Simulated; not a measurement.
**Charge state −1 of Ti_Si in Si3N4 (P6_3/m)**

Wanted: the geometry of Ti_Si at charge −1 in Si3N4 (P6_3/m), and the states that it brings. We take a cell of 126 host atoms with 1 Si taken out and 1 Ti put in.

Method: plane-wave PAW DFT, PBEsol; relaxation and single points of a defect supercell at fixed charge in a uniform background.

## (1) Set-up

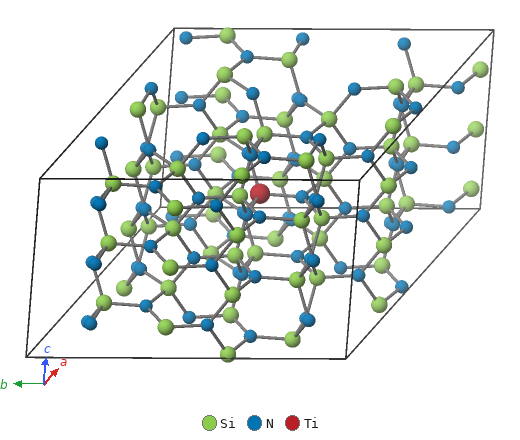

The cell as given, from a free direction (silicon green, nitrogen blue, titanium red). Some periodic images of atoms are drawn too.

The cell holds 126 atoms: 53 Si, 72 N and 1 Ti. Cell: a = 13.206 Å, b = 13.206 Å, c = 8.731 Å, α = 90.0°, β = 90.0°, γ = 120.0°. It derives from Si3N4 (space group P6_3/m). Nearest the centre at fractional (0.353, 0.473, 0.583): Ti44 at 0.00 Å, N62 at 1.73 Å, N113 at 1.74 Å, N71 at 1.74 Å, N67 at 1.74 Å, Si86 at 2.91 Å, Si2 at 2.91 Å, Si56 at 3.00 Å. The cell carries charge −1.

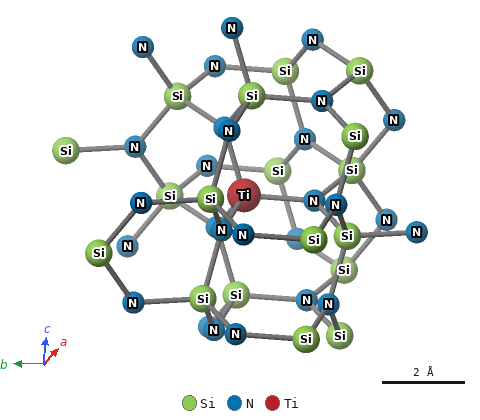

The atoms within 5 Å of the centre.

The host's dielectric constants go in as inputs: (4.29, 4.29, 4.37) for the electrons alone, (8.29, 8.29, 8.25) with the ions, from a response run on this crystal (DFPT, PBEsol) at that run's own cell.

The cell's shortest repeat is 8.7 Å.

Spin is on, and the cell's moment is fixed at 1 μB.

## (2) Relaxing the atoms, PBEsol

Each atom starts 0.05 Å or so off its site in a random direction: a symmetric start keeps its symmetry, and would miss off-centre moves and Jahn–Teller distortions. Forces are taken at one point at (¼, ¼, ¼). The cell holds 1 electron more than the neutral one, with a uniform background that keeps it neutral on the whole. The electron count is odd, so at least one spin is unpaired; this run locks the moment at 1 μB.

File qm1_M1.relax/input.yaml:

```yaml
crystal:
  lattice:
    - [11.43668588, 6.60297367, 0.0]
    - [-11.43668588, 6.60297367, 0.0]
    - [0.0, 0.0, 8.73076733]
  atoms:
    - { symbol: Si, position: [0.01950046, 0.80655545, 0.25] }
    - { symbol: Si, position: [0.3528338, 0.47322211, 0.25] }
    - { symbol: Si, position: [0.68616713, 0.13988878, 0.25] }
    - { symbol: Si, position: [0.21294502, 0.01950046, 0.08333333] }
    - { symbol: Si, position: [0.54627835, 0.68616713, 0.08333333] }
    - { symbol: Si, position: [0.87961168, 0.3528338, 0.08333333] }
    - { symbol: Si, position: [0.13988878, 0.45372165, 0.08333333] }
    - { symbol: Si, position: [0.47322211, 0.12038832, 0.08333333] }
    - { symbol: Si, position: [0.80655545, 0.78705498, 0.08333333] }
    - { symbol: Si, position: [0.19344455, 0.21294502, 0.25] }
    - { symbol: Si, position: [0.52677789, 0.87961168, 0.25] }
    - { symbol: Si, position: [0.86011122, 0.54627835, 0.25] }
    - { symbol: Si, position: [0.12038832, 0.6471662, 0.25] }
    - { symbol: Si, position: [0.45372165, 0.31383287, 0.25] }
    - { symbol: Si, position: [0.78705498, 0.98049954, 0.25] }
    - { symbol: Si, position: [0.31383287, 0.86011122, 0.08333333] }
    - { symbol: Si, position: [0.6471662, 0.52677789, 0.08333333] }
    - { symbol: Si, position: [0.98049954, 0.19344455, 0.08333333] }
    - { symbol: "N", position: [0.0, 0.66666667, 0.25] }
    - { symbol: "N", position: [0.33333333, 0.33333333, 0.25] }
    - { symbol: "N", position: [0.66666667, 0.0, 0.25] }
    - { symbol: "N", position: [0.0, 0.33333333, 0.08333333] }
    - { symbol: "N", position: [0.33333333, 0.0, 0.08333333] }
    - { symbol: "N", position: [0.66666667, 0.66666667, 0.08333333] }
    - { symbol: "N", position: [0.21345843, 0.45653274, 0.25] }
    - { symbol: "N", position: [0.54679176, 0.12319941, 0.25] }
    - { symbol: "N", position: [0.8801251, 0.78986608, 0.25] }
    - { symbol: "N", position: [0.09025902, 0.8801251, 0.08333333] }
    - { symbol: "N", position: [0.42359235, 0.54679176, 0.08333333] }
    - { symbol: "N", position: [0.75692569, 0.21345843, 0.08333333] }
    - { symbol: "N", position: [0.12319941, 0.57640765, 0.08333333] }
    - { symbol: "N", position: [0.45653274, 0.24307431, 0.08333333] }
    - { symbol: "N", position: [0.78986608, 0.90974098, 0.08333333] }
    - { symbol: "N", position: [0.21013392, 0.09025902, 0.25] }
    - { symbol: "N", position: [0.54346726, 0.75692569, 0.25] }
    - { symbol: "N", position: [0.87680059, 0.42359235, 0.25] }
    - { symbol: "N", position: [0.1198749, 0.21013392, 0.08333333] }
    - { symbol: "N", position: [0.45320824, 0.87680059, 0.08333333] }
    - { symbol: "N", position: [0.78654157, 0.54346726, 0.08333333] }
    - { symbol: "N", position: [0.24307431, 0.78654157, 0.25] }
    - { symbol: "N", position: [0.57640765, 0.45320824, 0.25] }
    - { symbol: "N", position: [0.90974098, 0.1198749, 0.25] }
    - { symbol: Si, position: [0.01950046, 0.80655545, 0.58333333] }
    - { symbol: Ti, position: [0.3528338, 0.47322211, 0.58333333], spin: 1.0 }
    - { symbol: Si, position: [0.68616713, 0.13988878, 0.58333333] }
    - { symbol: Si, position: [0.21294502, 0.01950046, 0.41666667] }
    - { symbol: Si, position: [0.54627835, 0.68616713, 0.41666667] }
    - { symbol: Si, position: [0.87961168, 0.3528338, 0.41666667] }
    - { symbol: Si, position: [0.13988878, 0.45372165, 0.41666667] }
    - { symbol: Si, position: [0.47322211, 0.12038832, 0.41666667] }
    - { symbol: Si, position: [0.80655545, 0.78705498, 0.41666667] }
    - { symbol: Si, position: [0.19344455, 0.21294502, 0.58333333] }
    - { symbol: Si, position: [0.52677789, 0.87961168, 0.58333333] }
    - { symbol: Si, position: [0.86011122, 0.54627835, 0.58333333] }
    - { symbol: Si, position: [0.12038832, 0.6471662, 0.58333333] }
    - { symbol: Si, position: [0.45372165, 0.31383287, 0.58333333] }
    - { symbol: Si, position: [0.78705498, 0.98049954, 0.58333333] }
    - { symbol: Si, position: [0.31383287, 0.86011122, 0.41666667] }
    - { symbol: Si, position: [0.6471662, 0.52677789, 0.41666667] }
    - { symbol: Si, position: [0.98049954, 0.19344455, 0.41666667] }
    - { symbol: "N", position: [0.0, 0.66666667, 0.58333333] }
    - { symbol: "N", position: [0.33333333, 0.33333333, 0.58333333] }
    - { symbol: "N", position: [0.66666667, 0.0, 0.58333333] }
    - { symbol: "N", position: [0.0, 0.33333333, 0.41666667] }
    - { symbol: "N", position: [0.33333333, 0.0, 0.41666667] }
    - { symbol: "N", position: [0.66666667, 0.66666667, 0.41666667] }
    - { symbol: "N", position: [0.21345843, 0.45653274, 0.58333333] }
    - { symbol: "N", position: [0.54679176, 0.12319941, 0.58333333] }
    - { symbol: "N", position: [0.8801251, 0.78986608, 0.58333333] }
    - { symbol: "N", position: [0.09025902, 0.8801251, 0.41666667] }
    - { symbol: "N", position: [0.42359235, 0.54679176, 0.41666667] }
    - { symbol: "N", position: [0.75692569, 0.21345843, 0.41666667] }
    - { symbol: "N", position: [0.12319941, 0.57640765, 0.41666667] }
    - { symbol: "N", position: [0.45653274, 0.24307431, 0.41666667] }
    - { symbol: "N", position: [0.78986608, 0.90974098, 0.41666667] }
    - { symbol: "N", position: [0.21013392, 0.09025902, 0.58333333] }
    - { symbol: "N", position: [0.54346726, 0.75692569, 0.58333333] }
    - { symbol: "N", position: [0.87680059, 0.42359235, 0.58333333] }
    - { symbol: "N", position: [0.1198749, 0.21013392, 0.41666667] }
    - { symbol: "N", position: [0.45320824, 0.87680059, 0.41666667] }
    - { symbol: "N", position: [0.78654157, 0.54346726, 0.41666667] }
    - { symbol: "N", position: [0.24307431, 0.78654157, 0.58333333] }
    - { symbol: "N", position: [0.57640765, 0.45320824, 0.58333333] }
    - { symbol: "N", position: [0.90974098, 0.1198749, 0.58333333] }
    - { symbol: Si, position: [0.01950046, 0.80655545, 0.91666667] }
    - { symbol: Si, position: [0.3528338, 0.47322211, 0.91666667] }
    - { symbol: Si, position: [0.68616713, 0.13988878, 0.91666667] }
    - { symbol: Si, position: [0.21294502, 0.01950046, 0.75] }
    - { symbol: Si, position: [0.54627835, 0.68616713, 0.75] }
    - { symbol: Si, position: [0.87961168, 0.3528338, 0.75] }
    - { symbol: Si, position: [0.13988878, 0.45372165, 0.75] }
    - { symbol: Si, position: [0.47322211, 0.12038832, 0.75] }
    - { symbol: Si, position: [0.80655545, 0.78705498, 0.75] }
    - { symbol: Si, position: [0.19344455, 0.21294502, 0.91666667] }
    - { symbol: Si, position: [0.52677789, 0.87961168, 0.91666667] }
    - { symbol: Si, position: [0.86011122, 0.54627835, 0.91666667] }
    - { symbol: Si, position: [0.12038832, 0.6471662, 0.91666667] }
    - { symbol: Si, position: [0.45372165, 0.31383287, 0.91666667] }
    - { symbol: Si, position: [0.78705498, 0.98049954, 0.91666667] }
    - { symbol: Si, position: [0.31383287, 0.86011122, 0.75] }
    - { symbol: Si, position: [0.6471662, 0.52677789, 0.75] }
    - { symbol: Si, position: [0.98049954, 0.19344455, 0.75] }
    - { symbol: "N", position: [0.0, 0.66666667, 0.91666667] }
    - { symbol: "N", position: [0.33333333, 0.33333333, 0.91666667] }
    - { symbol: "N", position: [0.66666667, 0.0, 0.91666667] }
    - { symbol: "N", position: [0.0, 0.33333333, 0.75] }
    - { symbol: "N", position: [0.33333333, 0.0, 0.75] }
    - { symbol: "N", position: [0.66666667, 0.66666667, 0.75] }
    - { symbol: "N", position: [0.21345843, 0.45653274, 0.91666667] }
    - { symbol: "N", position: [0.54679176, 0.12319941, 0.91666667] }
    - { symbol: "N", position: [0.8801251, 0.78986608, 0.91666667] }
    - { symbol: "N", position: [0.09025902, 0.8801251, 0.75] }
    - { symbol: "N", position: [0.42359235, 0.54679176, 0.75] }
    - { symbol: "N", position: [0.75692569, 0.21345843, 0.75] }
    - { symbol: "N", position: [0.12319941, 0.57640765, 0.75] }
    - { symbol: "N", position: [0.45653274, 0.24307431, 0.75] }
    - { symbol: "N", position: [0.78986608, 0.90974098, 0.75] }
    - { symbol: "N", position: [0.21013392, 0.09025902, 0.91666667] }
    - { symbol: "N", position: [0.54346726, 0.75692569, 0.91666667] }
    - { symbol: "N", position: [0.87680059, 0.42359235, 0.91666667] }
    - { symbol: "N", position: [0.1198749, 0.21013392, 0.75] }
    - { symbol: "N", position: [0.45320824, 0.87680059, 0.75] }
    - { symbol: "N", position: [0.78654157, 0.54346726, 0.75] }
    - { symbol: "N", position: [0.24307431, 0.78654157, 0.91666667] }
    - { symbol: "N", position: [0.57640765, 0.45320824, 0.91666667] }
    - { symbol: "N", position: [0.90974098, 0.1198749, 0.91666667] }
  host:
    repeats: [1, 1, 3]
    atoms:
      - { symbol: Si, position: [0.01950046, 0.80655545, 0.75] }
      - { symbol: Si, position: [0.3528338, 0.47322211, 0.75] }
      # ... 40 more atoms of the perfect host
total_charge: -1
basis:
  ecutwfc: 420
  xc_grid: 2
hamiltonian:
  xc: pbesol
  pseudopotentials: { kind: paw, paw: { folder: soft_1 }, xc_functional: pbe }
kpoints:
  mp_grid: { grid: [1, 1, 1], shift: [0.25, 0.25, 0.25] }
magnetization:
  spin_polarized: true
  initial_magnetization: 1
  spin_locking: { lock_magnetization: hard }
scf:
  occupations: { method: fixed }
  max_iter: 60
output:
  forces: true
  charged_corrections:
    epsilon: [4.29, 4.29, 4.37]
    static_epsilon: [8.29, 8.29, 8.25]
    defect_position: [0.352834, 0.473222, 0.583333]
relax:
  f_tol: 0.02
  max_steps: 80
  random_displacement: { amplitude: 0.05, seed: 1322 }
checkpoint:
  write: "../qm1_M1.relax.run"
  compress: false
  write_wavefunctions: true
  write_every: 100000
```

The run is started by

```sh
$ dft run input.yaml --threads 4 --pin off --max-ram 15073MiB --backend cpu --events-out ev --progress --plain --runs-dir out
```

Numbers of over 12 decimals in the logs are rounded to 6 here.

The log of the run:

```text
[... repeated set-up lines and file paths are left out, and long positions are rounded to six places ...]
Engine: dft, aarch64-unknown-linux-gnu
Pseudopotentials: kind: paw
Pseudopotential: Si, paw, valence charge 4, recommended cutoff 420 eV (normal), soft_1/Si.paw
Pseudopotential: N, paw, valence charge 5, recommended cutoff 420 eV (normal), soft_1/N.paw
Pseudopotential: Ti, paw, valence charge 12, recommended cutoff 420 eV (normal), soft_1/Ti.paw
Functional definition: PBEsol
  exchange = pbesol_x
  correlation = pbesol_c
Crystal: 126 atoms, lattice volume = 1318.628 Å³
Basis set: ecut = 420 eV, 25805 PW (Γ), exchange–correlation on 180×180×120 points (8 copies of the dense FFT grid, shifted against one another)
Bands: 419, of which v1, the nominal top of the filled ones, is band 293 counted from 1 (292 counted from 0)
Symmetry: 1 space group operations
k-points: 1
Non-local potential: Si, projectors of the file, l = 0: 2, l = 1: 2, l = 2: 1
Non-local potential: N, projectors of the file, l = 0: 2, l = 1: 2, l = 2: 1
Non-local potential: Ti, projectors of the file, l = 0: 3, l = 1: 2, l = 2: 3, l = 3: 1
PAW form: soft (Blöchl's): semilocal exchange-correlation on the pseudo side does not see the compensation charge
PAW frozen core: Si, regenerated for the run's functional, and the local potential with it (the file was generated under x = pbe(κ = 0.804, μ = 0.219515), c = pbe(β = 0.066725))
PAW frozen core: N, regenerated for the run's functional, and the local potential with it (the file was generated under x = pbe(κ = 0.804, μ = 0.219515), c = pbe(β = 0.066725))
PAW frozen core: Ti, regenerated for the run's functional, and the local potential with it (the file was generated under x = pbe(κ = 0.804, μ = 0.219515), c = pbe(β = 0.066725))
PAW one-centre angular grid: Si, 110 points (default); XC on 64 Gauss nodes
PAW one-centre angular grid: N, 110 points (default); XC on 64 Gauss nodes
PAW one-centre angular grid: Ti, 590 points (default); XC on 64 Gauss nodes
Initial density: superposition of atomic densities (chi_scale 0.1, normalization cell, long waves kept (reshape's long-wave potential 0.30 eV rms))
Starting moments: Σ|m| = 1 μB on 1 of 126 sites
Initial wavefunctions: pseudopotential atomic-orbital guess
Functional: x = pbesol(κ = 0.804, μ = 0.123457), c = pbesol(β = 0.046)
SCF iter   1: F=—  HF=-62899.889157 eV  |F-HF|=—  |Δ(HF+E_count)|=         —  Δρ=7.38e-2 (↑7.38e-2 ↓7.38e-2)  dr2=3.26e2  dr2_m=1.77e-1  M=1.000 μB ∫|m|=1.146 μB  β_m=0.30  ethr=3.10e-3  ⟨swp⟩=6.0  Hψ=3303  notcnv=0  defer=248
preconditioner: auto → Resta (q_TF=auto, 2.383 Å⁻¹)  ε∞=3.6  [insulator: Δε(μ)=0.491 eV  Ē_g=15.139 eV  n_scr=282 (ndim 8)  ℏωp=24.6 eV  f_vac=0.010  ε∞_Penn≈3.6]
spin=Collinear: Resta preconditioning applied to the charge; magnetization (m = ρ↑ − ρ↓) channel mixes plain (no charge-response kernel on spin).
SCF iter   2: F=—  HF=-62823.166578 eV  |F-HF|=—  |Δ(HF+E_count)|=    7.67e1  Δρ=3.86e-2 (↑3.85e-2 ↓3.86e-2)  dr2=8.65e1  dr2_m=1.25e-1  M=1.000 μB ∫|m|=1.092 μB  β_m=0.44  ethr=3.10e-3  ⟨swp⟩=4.0  Hψ=1461  notcnv=0  defer=248
SCF iter   3: F=—  HF=-62799.614593 eV  |F-HF|=—  |Δ(HF+E_count)|=    2.36e1  Δρ=1.46e-2 (↑1.46e-2 ↓1.46e-2)  dr2=5.54e0  dr2_m=7.80e-2  M=1.000 μB ∫|m|=1.183 μB  β_m=0.61  ethr=3.10e-3  ⟨swp⟩=5.0  Hψ=1750  notcnv=0  defer=246
SCF iter   4: F=—  HF=-62799.050176 eV  |F-HF|=—  |Δ(HF+E_count)|=   5.64e-1  Δρ=9.11e-3 (↑9.11e-3 ↓5.07e-3)  dr2=2.81e0  dr2_m=1.20e-1  M=1.000 μB ∫|m|=1.102 μB  β_m=0.56  ethr=9.48e-4  ⟨swp⟩=3.5  Hψ=1183  notcnv=0  defer=248
SCF iter   5: F=—  HF=-62798.835404 eV  |F-HF|=—  |Δ(HF+E_count)|=   2.15e-1  Δρ=5.12e-3 (↑5.12e-3 ↓1.63e-3)  dr2=1.15e0  dr2_m=5.16e-2  M=1.000 μB ∫|m|=1.127 μB  β_m=0.45  ethr=4.81e-4  ⟨swp⟩=5.0  Hψ=1767  notcnv=0  defer=247
[...]
NSCF: frozen V_eff on 1 k-points
[...]
SCF converged after 2 iterations
Magnetization: 1.0000 μB (293.0000 up, 292.0000 down)
Absolute magnetization: 1.1040 μB (∫|ρ↑−ρ↓|, with the PAW one-centre terms)
Spin contamination: 0.0026 ħ² per cell (⟨S²⟩ above its minimum at these occupations)
Per-site moments (μB) at R_I (Å): [(8.58654005721187e-5, 0.712528), (0.00485289, 0.688451), (5.740041852959958e-5, 0.711534), [... 123 left out ...]
Free energy (F): -62805.336428 eV
Harris-Foulkes:  -62805.336428 eV  (|F-HF|=2.37e-8)
Internal energy: -62805.336428 eV  (E = F + TS)
E sigma→0 (E₀):  -62805.336428 eV
Fermi energy:    11.375873 (↑ 11.375873, ↓ 8.017373) eV
--- Per-component energies (eV) ---
  E_band       = 318.302162
  E_kinetic    = 12219.270532
  E_local      = -19674.400993  (includes V_loc(G=0)·N_el)
  E_nonlocal   = 3720.582435
  E_hartree    = 7036.839381
  E_xc         = -7447.429596
  E_vxc        = -8246.940567  (∫ρ·V_xc dr)
  E_paw        = -36317.998682  (= ΣΔE_a)
  E_vpaw       = -1773.953610  (= ΣTr[D̂ρ^β])
  E_aug_tail   = 0.064704  (compensation charges beyond the density's cutoff)
  E_ewald      = -22346.099426
  E_core_change = 3.835216  (= ΣΔE_core)
  E_smearing   = -0.000000  (= −TS)
  E_closure    = -0.000000  (closes the sum)
  E_deformation_potential = -16.383088  (in the stress; not in F)
  Σ components = -62805.336428   (vs F -62805.336428, Δ=0.00e0)
--- Forces (eV/Å), atoms counted from 1 ---
  atom   1  Si    -0.00098450    -0.00158768     0.00069875
  atom   2  Si     0.00246579    -0.00031802     0.00260391
  [... 41 atoms left out ...]
  atom  44  Ti     0.01806105    -0.01430184     0.00221099
  [... 2 atoms left out ...]
  atom  47  Si     0.00735531    -0.00196523     0.00366749
  [... 4 atoms left out ...]
  atom  52  Si     0.00239593     0.00199315     0.00009986
  [... 3 atoms left out ...]
  atom  56  Si     0.00441510     0.00867259     0.00007385
  [... 5 atoms left out ...]
  atom  62  N     -0.00996467    -0.00225623    -0.00014644
  [... 4 atoms left out ...]
  atom  67  N     -0.00922830    -0.00173687    -0.00010899
  [... 3 atoms left out ...]
  atom  71  N     -0.00279071     0.00446359    -0.01039972
  [... 14 atoms left out ...]
  atom  86  Si     0.00222957    -0.00020239    -0.00267061
  [... 26 atoms left out ...]
  atom 113  N     -0.00217859     0.00369682     0.00827307
  [... 13 atoms left out ...]
  max |Σ_I F_I| component: 4.72e-5 eV/Å
--- Charged-cell corrections in eV (Makov–Payne, q = -1.000 e, ε = [8.290, 8.290, 8.250]) ---
  F (periodic)     = -62805.336428  (uncorrected; the corrections below are reported, never added to it)
  E_corr1          = +0.218289  (monopole, q²α_M/2ε̄L, of the cell on which ε is isotropic)
  F Makov-Payne    = -62805.118139  (F + E_corr1; no measured alignment; for a localised charge, not one spread in a band: unchecked)
  no potential alignment in this run, which stands beside a crystal: run the host's input off dft write-host-input, and read the two finished runs by dft place-levels (neither reads a slab, a wire or a sheet, whose cell leaves a vacuum)
--- Band table (eV) ---
  k-point 0 ↑: bands = ["-46.4868", "-23.1466", "-23.0527", "-22.8492", [... 411 left out ...] "17.1414", "17.1887", "17.2163", "17.2261"]
  k-point 0 ↓: bands = ["-45.8472", "-22.7012", "-22.5988", "-21.8450", [... 411 left out ...] "17.1490", "17.1939", "17.2223", "17.2311"]
--- Relaxed structure (9 steps of the walk, 8 accepted, 0 SCFs on fresh bases) ---
  F+E_penalty+E_count = -62805.33642800 eV   max|allowed force component| = 1.806e-2 eV/Å
  atoms:
    - { symbol: Si, position: [0.018856, 0.805926, 0.249256] }
    - { symbol: Si, position: [0.351283, 0.473924, 0.245531] }
    [... 41 atoms left out ...]
    - { symbol: Ti, position: [0.369066, 0.479443, 0.583314] }
    [... 2 atoms left out ...]
    - { symbol: Si, position: [0.548747, 0.688864, 0.414357] }
    [... 4 atoms left out ...]
    - { symbol: Si, position: [0.191019, 0.208373, 0.583367] }
    [... 3 atoms left out ...]
    - { symbol: Si, position: [0.453497, 0.309975, 0.583345] }
    [... 5 atoms left out ...]
    - { symbol: N, position: [0.330764, 0.318134, 0.583405] }
    [... 4 atoms left out ...]
    - { symbol: N, position: [0.209229, 0.458061, 0.583336] }
    [... 3 atoms left out ...]
    - { symbol: N, position: [0.431969, 0.554264, 0.392879] }
    [... 14 atoms left out ...]
    - { symbol: Si, position: [0.351272, 0.473920, 0.921149] }
    [... 26 atoms left out ...]
    - { symbol: N, position: [0.431941, 0.554258, 0.773802] }
    [... 13 atoms left out ...]
```

Run time: 10 min. Hardware: 4 threads of Arm Neoverse V1, shared host; peak memory 5.7 GiB.

(Continued in part 2 of 2.)

[Logs are printed without paths, hosts, clocks, repeated set-up lines and the standing remarks that a program may print on its own settings, such as how far it seeks lower states.]

[Hosts, paths, dates, database ids (printed as entryN), source tags and the programs' standing remarks are cut or masked in the printed files.]

[A defect's name tells the site on which it was built; relaxed atoms can leave that site.]

[For some hosts the program warned that the k-mesh of the response run may be too coarse for force constants and the static dielectric constant; such warnings are not shown here.]
